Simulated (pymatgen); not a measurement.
# X-ray powder lines of PbSe

Clausthalite (PbSe) in the cubic space group Fm3̄m; a = 6.121 Å. The X-ray powder pattern was calculated from the crystal structure from 5° to 80° for Co Kα₁ radiation (1.7890 Å) (kinematic theory, neutral, spherical atoms, B factors of 0.2 to 0.3 Å²). Lines under 0.5 % of the strongest are left out.

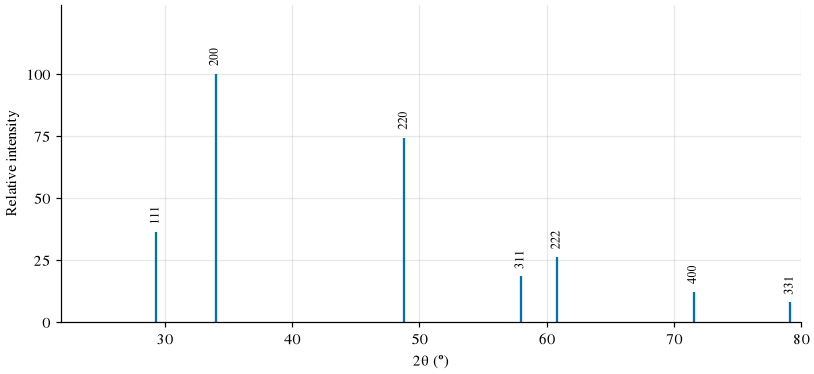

The strongest line is (200) at 2θ = 33.99°, which by Bragg's law belongs to a spacing of 3.061 Å. The next strongest, (220) at 48.83°, reaches 74 % of it. In a cubic cell a = d√(h² + k² + l²); (200) at 33.99° has d = 3.0607 Å and so gives a = 3.0607 × √4 = 6.121 Å. The first line, (111) at 29.32°, comes from the widest-spaced planes that reflect noticeably, 3.534 Å apart.

| 2θ (°) | d (Å) | hkl | planes | relative intensity |
| --- | --- | --- | --- | --- |
| 29.32 | 3.534 | 111 | 8 | 36 |
| 33.99 | 3.061 | 200 | 6 | 100 |
| 48.83 | 2.164 | 220 | 12 | 74 |
| 57.98 | 1.846 | 311 | 24 | 18 |
| 60.82 | 1.767 | 222 | 8 | 26 |
| 71.54 | 1.530 | 400 | 6 | 12 |
| 79.13 | 1.404 | 331 | 24 | 8 |

Measured cost: 3.1 s on 1 thread of Arm Neoverse N1, shared host (pymatgen, X-ray powder pattern, PbSe).
